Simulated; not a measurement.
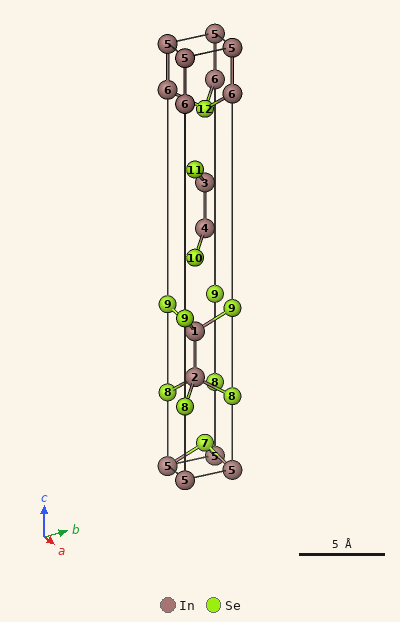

*The input geometry (ball-and-stick view of the cell of the calculation, seen slightly off an axis; atoms are numbered from 1 in the order of the input). An atom can appear more than once, as a periodic image.*

## Run report: InSe, single-point calculation

System: InSe (R3m, 12 atoms in the cell).
Method: DFT r2SCAN, scalar-relativistic, plane waves, PAW, no spin polarisation.

The structure derives from an entry of the Crystallography Open Database. It belongs to a series of runs on one base structure; here: band edges sought over the zone. Figures and captions count atoms from 1; the log counts them from 0 in places.

### Log
```
Engine: dft, x86_64-unknown-linux-gnu
Pseudopotentials: kind: paw
Pseudopotential: In, paw, valence charge 13, recommended cutoff 500 eV (meta_gga), In.paw
Pseudopotential: Se, paw, valence charge 16, recommended cutoff 500 eV (meta_gga), Se.paw
Functional definition: r2SCAN
  parameter k0 = 0.174
  parameter k1 = 0.065
  parameter a1 = 4.9479
  exchange = r2scan_x(k0 = k0, k1 = k1, a1 = a1)
  correlation = r2scan_c
Crystal: 12 atoms, lattice volume = 352.622 Å³
Basis set: ecut = 500 eV, 9027 PW (Γ), exchange–correlation on 120×120×768 points (64 copies of the dense FFT grid, shifted against one another)
Bands: 105, of which v1, the nominal top of the filled ones, is band 87 counted from 1 (86 counted from 0)
Symmetry: 18 space group operations
Space group: R3m (ITA 160), of the structure as read, at distance tolerance 7.1e-5 Å
k-points: 19 of 144 (time reversal used)
Non-local potential: In, projectors of the file, l = 0: 2, l = 1: 2, l = 2: 2, l = 3: 2
Non-local potential: Se, projectors of the file, l = 0: 2, l = 1: 2, l = 2: 3, l = 3: 1
PAW form: soft (Blöchl's): semilocal exchange-correlation on the pseudo side does not see the compensation charge
PAW frozen core: In, regenerated for the run's functional (the file was generated under x = pbe(κ = 0.804, μ = 0.2195149727645171), c = pbe(β = 0.06672455060314922))
PAW frozen core: Se, regenerated for the run's functional (the file was generated under x = pbe(κ = 0.804, μ = 0.2195149727645171), c = pbe(β = 0.06672455060314922))
PAW one-centre angular grid: In, 590 points (default); XC on 289 of its mesh's 2783 points in the sphere
PAW one-centre angular grid: Se, 590 points (default); XC on 160 Gauss nodes
Initial density: read from a saved state, or passed on in memory by an earlier SCF of this step, an earlier step, the calling program or the single point that the run made first
Stability of the state it starts from, as read at its close in the unpolarized treatment: not read negative (Ritz values of 1 − χ₀K, real part plus size of imaginary part, from 1.0 to 2.0, by its mixing steps under the symmetry group of the SCF that read it)
Initial wavefunctions: pseudopotential atomic-orbital guess
Functional: x = r2scan, c = r2scan; τ floored in thin density (d = 2e-4 eV/Å³)
iter 1 solved again at ethr=1.50e-8 eV; its pass at ethr=3.10e-3 eV (dr2=2.61e-5 eV) is discarded
SCF iter   1: F=—  HF=-66547.789981 eV  |F-HF|=—  |Δ(HF+E_count)|=         —  Δρ=7.32e-7  dr2=2.48e-9  dr2_τ=3.05e-11  ethr=1.50e-8  ⟨swp⟩=3.4  Hψ=13399  notcnv=0
preconditioner: auto → Resta (q_TF=auto, 2.425 Å⁻¹)  ε∞=3.1  [insulator: Δε(μ)=1.772 eV  Ē_g=14.737 eV  σ=0.020 eV  W_gap=1.00  n_scr=96 (ndim 8)  ℏωp=21.1 eV  f_vac=0.095  D(μ)=0.00/eV (n_scr^D=0)  ε∞_Penn≈3.1]
SCF iter   2: F=-66547.789981 eV  HF=-66547.789981 eV  |F-HF|=1.08e-9  |Δ(HF+E_count)|=   7.80e-9  Δρ=4.99e-7  dr2=1.23e-9  dr2_τ=1.41e-11  ethr=1.43e-12  ⟨swp⟩=6.8  Hψ=7686  notcnv=0
SCF 1 converged in 2 iterations: F = -66547.789981 eV  dr2 = 1.23e-9
  greatest PAW one-centre occupation: 1.000 electrons in one spin orbital (limit 2), on the Se atom at site 11 (counted from 0), in its partial waves of l = 2
NSCF: frozen V_eff on 34 k-points
NSCF: frozen V_eff on 34 k-points
NSCF: frozen V_eff on 34 k-points
NSCF: frozen V_eff on 14 k-points
NSCF: frozen V_eff on 5 k-points
NSCF: frozen V_eff on 4 k-points
NSCF: frozen V_eff on 4 k-points
NSCF: frozen V_eff on 4 k-points
NSCF: frozen V_eff on 4 k-points
NSCF: frozen V_eff on 3 k-points
SCF converged after 2 iterations
Free energy (F): -66547.789981 eV
Harris-Foulkes:  -66547.789981 eV  (|F-HF|=1.08e-9)
Internal energy: -66547.789981 eV  (E = F + TS)
E sigma→0 (E₀):  -66547.789981 eV
Fermi energy:    7.416147 eV
--- Per-component energies (eV) ---
  E_band       = -2878.126479
  E_kinetic    = 2170.415813
  E_local      = -23895.328039  (includes V_loc(G=0)·N_el)
  E_nonlocal   = -1364.620652
  E_hartree    = 11024.017918
  E_xc         = -1794.455469
  E_vxc        = -1273.207031  (∫ρ·V_xc dr)
  E_paw        = -36659.045012  (= ΣΔE_a)
  E_vpaw       = -638.981678  (= ΣTr[D̂ρ^β])
  E_aug_tail   = -0.001200  (compensation charges beyond the density's cutoff)
  E_vtau       = 75.561334  (kinetic-family band-sum trace: ∫τ·v_τ [+ j·A + Jᵃ·Aᵃ] dr)
  E_ewald      = -16023.977996
  E_core_change = -4.795346  (= ΣΔE_core)
  E_smearing   = -0.000000  (= −TS)
  E_closure    = 0.000000  (closes the sum)
  Σ components = -66547.789981   (vs F -66547.789981, Δ=0.00e0)
--- Forces (eV/Å), atoms counted from 1 ---
  atom   1  In    -0.00000000    -0.00000000    -0.00048940
  atom   2  In    -0.00000000    -0.00000000     0.00044978
  atom   3  In    -0.00000000    -0.00000000    -0.00048940
  atom   4  In    -0.00000000    -0.00000000     0.00044978
  atom   5  In    -0.00000000    -0.00000000    -0.00048940
  atom   6  In    -0.00000000    -0.00000000     0.00044978
  atom   7  Se     0.00000000     0.00000000    -0.00074114
  atom   8  Se     0.00000000     0.00000000     0.00078041
  atom   9  Se     0.00000000     0.00000000    -0.00074114
  atom  10  Se     0.00000000     0.00000000     0.00078041
  atom  11  Se     0.00000000     0.00000000    -0.00074114
  atom  12  Se     0.00000000     0.00000000     0.00078041
  max |Σ_I F_I| component: 1.04e-6 eV/Å
--- Stress (GPa, compression-positive) ---
        1.576453       0.000000       0.000000
       -0.000000       1.576453       0.000000
        0.000000       0.000000       0.606740
  P = ⅓ Tr σ = 1.2532 GPa (12.532 kbar)
--- Band table (eV; the first three rows and the last of 19) ---
  k-point 0: bands = ["-41.2495", "-41.2495", "-41.2495", "-41.2495", "-41.2495", "-41.2495", "-41.2474", "-41.2474", "-41.2474", "-41.2474", "-41.2474", "-41.2474", "-41.2247", "-41.2247", "-41.2247", "-41.2247", "-41.2247", "-41.2247", "-41.2235", "-41.2235", "-41.2235", "-41.2235", "-41.2235", "-41.2235", "-41.2142", "-41.2142", "-41.2142", "-41.2133", "-41.2133", "-41.2133", "-8.3832", "-8.3830", "-8.3830", "-8.1894", "-8.1894", "-8.1894", "-8.1894", "-8.1893", "-8.1893", "-8.1018", "-8.1018", "-8.1017", "-8.1017", "-8.1017", "-8.1017", "-8.0838", "-8.0838", "-8.0838", "-8.0838", "-8.0838", "-8.0838", "-7.8897", "-7.8897", "-7.8897", "-7.8897", "-7.8897", "-7.8897", "-7.8864", "-7.8864", "-7.8803", "-7.0541", "-6.9649", "-6.9649", "-6.7728", "-6.7728", "-6.6787", "0.4531", "0.6802", "0.6802", "2.8058", "2.8058", "3.5023", "5.4577", "5.6196", "5.6196", "5.6196", "5.6196", "5.6811", "5.6811", "5.7377", "5.7377", "5.8031", "5.8031", "5.8031", "5.8031", "6.4334", "6.4334", "8.3023", "8.3023", "9.0354", "9.6271", "9.6861", "9.6861", "11.6913", "11.6913", "11.6913", "11.6913", "11.7422", "11.7422", "12.7341", "13.0162", "13.0162", "13.0368", "13.0368", "13.1184"]
  k-point 1: bands = ["-41.2495", "-41.2495", "-41.2495", "-41.2494", "-41.2494", "-41.2494", "-41.2474", "-41.2474", "-41.2474", "-41.2474", "-41.2474", "-41.2474", "-41.2247", "-41.2247", "-41.2247", "-41.2247", "-41.2247", "-41.2247", "-41.2235", "-41.2235", "-41.2235", "-41.2235", "-41.2235", "-41.2235", "-41.2142", "-41.2142", "-41.2142", "-41.2132", "-41.2132", "-41.2132", "-8.3839", "-8.3836", "-8.3836", "-8.2200", "-8.2176", "-8.2175", "-8.1878", "-8.1878", "-8.1877", "-8.1392", "-8.1391", "-8.1359", "-8.0962", "-8.0962", "-8.0962", "-8.0858", "-8.0858", "-8.0858", "-8.0803", "-8.0803", "-8.0803", "-7.9210", "-7.9209", "-7.9178", "-7.8905", "-7.8904", "-7.8904", "-7.8418", "-7.8418", "-7.8407", "-6.9689", "-6.8834", "-6.8833", "-6.6969", "-6.6968", "-6.6056", "0.5072", "0.7195", "0.7206", "2.8170", "2.8209", "3.4104", "5.0896", "5.2305", "5.2389", "5.2965", "5.3006", "5.4451", "5.5106", "5.5364", "5.5798", "5.6651", "5.7119", "5.7399", "5.7400", "6.5220", "6.5298", "8.6326", "8.6544", "9.2468", "10.0187", "10.0454", "10.0472", "11.3085", "11.3124", "11.3411", "11.7464", "11.7772", "11.8159", "12.6490", "12.6577", "12.8037", "12.9257", "13.1635", "13.1990"]
  k-point 2: bands = ["-41.2494", "-41.2494", "-41.2494", "-41.2494", "-41.2494", "-41.2494", "-41.2474", "-41.2474", "-41.2474", "-41.2473", "-41.2473", "-41.2473", "-41.2247", "-41.2247", "-41.2247", "-41.2247", "-41.2247", "-41.2247", "-41.2235", "-41.2235", "-41.2235", "-41.2235", "-41.2235", "-41.2235", "-41.2141", "-41.2141", "-41.2141", "-41.2132", "-41.2132", "-41.2132", "-8.3939", "-8.3921", "-8.3920", "-8.2808", "-8.2761", "-8.2758", "-8.2212", "-8.2209", "-8.2136", "-8.1846", "-8.1845", "-8.1845", "-8.0914", "-8.0913", "-8.0913", "-8.0810", "-8.0810", "-8.0809", "-8.0694", "-8.0694", "-8.0694", "-7.9381", "-7.9379", "-7.9357", "-7.8923", "-7.8923", "-7.8922", "-7.7992", "-7.7992", "-7.7992", "-6.7428", "-6.6653", "-6.6643", "-6.4920", "-6.4910", "-6.4072", "0.6505", "0.8087", "0.8179", "2.7800", "2.8176", "3.0666", "4.2619", "4.3290", "4.3456", "4.6239", "4.6378", "5.0721", "5.2589", "5.3078", "5.3361", "5.4643", "5.4956", "5.5501", "5.8118", "6.4620", "6.5071", "9.1157", "9.2304", "9.5146", "10.1174", "10.2241", "10.2684", "11.1602", "11.1793", "11.1995", "11.8886", "11.8942", "11.9601", "11.9855", "12.0778", "12.2040", "13.3561", "13.5449", "13.5936"]
  k-point 18: bands = ["-41.2492", "-41.2492", "-41.2492", "-41.2492", "-41.2492", "-41.2492", "-41.2472", "-41.2472", "-41.2472", "-41.2472", "-41.2472", "-41.2472", "-41.2247", "-41.2247", "-41.2247", "-41.2247", "-41.2247", "-41.2247", "-41.2235", "-41.2235", "-41.2235", "-41.2235", "-41.2235", "-41.2235", "-41.2140", "-41.2140", "-41.2140", "-41.2131", "-41.2131", "-41.2131", "-8.5410", "-8.5410", "-8.5410", "-8.4425", "-8.4425", "-8.4425", "-8.3130", "-8.3130", "-8.3130", "-8.2089", "-8.2089", "-8.2089", "-8.0832", "-8.0832", "-8.0832", "-8.0425", "-8.0425", "-8.0425", "-8.0333", "-8.0333", "-8.0333", "-7.9307", "-7.9307", "-7.9307", "-7.9268", "-7.9268", "-7.9268", "-7.7111", "-7.7111", "-7.7111", "-5.4980", "-5.4980", "-5.4980", "-5.4239", "-5.4239", "-5.4239", "0.6215", "0.6215", "0.6215", "1.4129", "1.4129", "1.4129", "2.8833", "2.8833", "2.8833", "3.1984", "3.1984", "3.1984", "4.2829", "4.2829", "4.2829", "4.7110", "4.7110", "4.7110", "5.1280", "5.1280", "5.1280", "8.9239", "8.9239", "8.9239", "9.7246", "9.7246", "9.7246", "10.6094", "10.6094", "10.6094", "11.6517", "11.6517", "11.6517", "13.2927", "13.2927", "13.2927", "14.1630", "14.1630", "14.1630"]
```

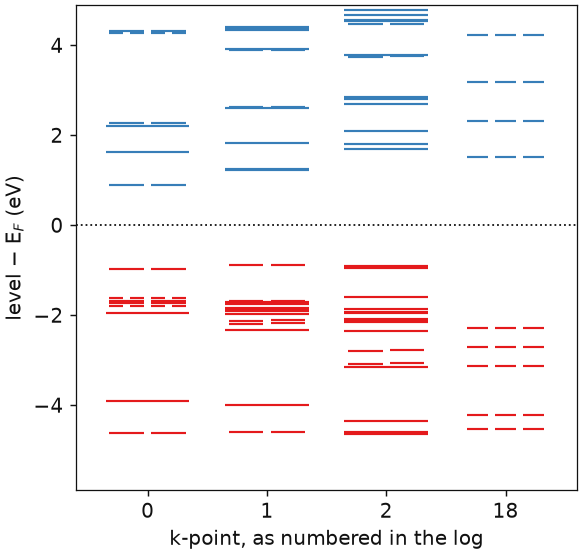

*Kohn–Sham levels near the Fermi level (dotted) at the few k-points that the log prints; levels within 0.02 eV of each other stand side by side.*

Among these points the highest filled and lowest empty levels are 1.77 eV apart, which is the gap on the mesh.

The run was set up as follows.

### The input
```yaml
crystal:
  lattice:
    - [3.982886249, 0.0, 0.0]
    - [-1.9914431245, 3.449280672, 0.0]
    - [0.0, 0.0, 25.6674951062]
  atoms:
    - { symbol: In, position: [0.6666666667, 0.3333333333, 0.3315087114] }
    - { symbol: In, position: [0.6666666667, 0.3333333333, 0.2229639375] }
    - { symbol: In, position: [0.3333333333, 0.6666666667, 0.6648420447] }
    - { symbol: In, position: [0.3333333333, 0.6666666667, 0.5562972708] }
    - { symbol: In, position: [0.0, 0.0, 0.9981753781] }
    - { symbol: In, position: [0.0, 0.0, 0.8896306042] }
    - { symbol: Se, position: [0.3333333333, 0.6666666667, 0.048328161] }
    - { symbol: Se, position: [0.0, 0.0, 0.1728325235] }
    - { symbol: Se, position: [0.0, 0.0, 0.3816614943] }
    - { symbol: Se, position: [0.6666666667, 0.3333333333, 0.5061658568] }
    - { symbol: Se, position: [0.6666666667, 0.3333333333, 0.7149948277] }
    - { symbol: Se, position: [0.3333333333, 0.6666666667, 0.8394991901] }
basis:
  ecutwfc: 500
kpoints:
  mp_grid: { grid: [12, 12, 1] }
  band_path: { path: [VBM, CBM], npoints: 2 }
hamiltonian:
  xc: r2scan
scf:
  occupations: { method: gaussian, width: 0.02 }
output:
  forces: true
  stress: true
  eigenvalues: true
checkpoint:
  read: start.run
  write: ck
  compress: false
  write_wavefunctions: false
  write_every: 100000
```

Command:
```bash
dft run input.yaml --threads 1 --pin off --max-ram 2560MiB --backend cpu --events-out ev --progress --plain --runs-dir out
```

### Summary

| quantity | value |
| --- | --- |
| outcome | converged |
| space group (tolerance 0.01 Å) | R3m (160) |
| electrons treated | 174 |
| free energy | −66547.7900 eV |
| Fermi energy | 7.416 eV |
| gap on the k-point mesh | 1.77 eV |
| gap on the band path | 1.07 eV |
| pressure | 1.25 GPa |
| largest force (length of the vector) | 0.001 eV/Å |
| hardware | 1 thread of AMD EPYC (Zen 5), 176 GiB of memory available, shared host |
| wall time | 3.5 min |
| peak memory | 1.6 GiB |
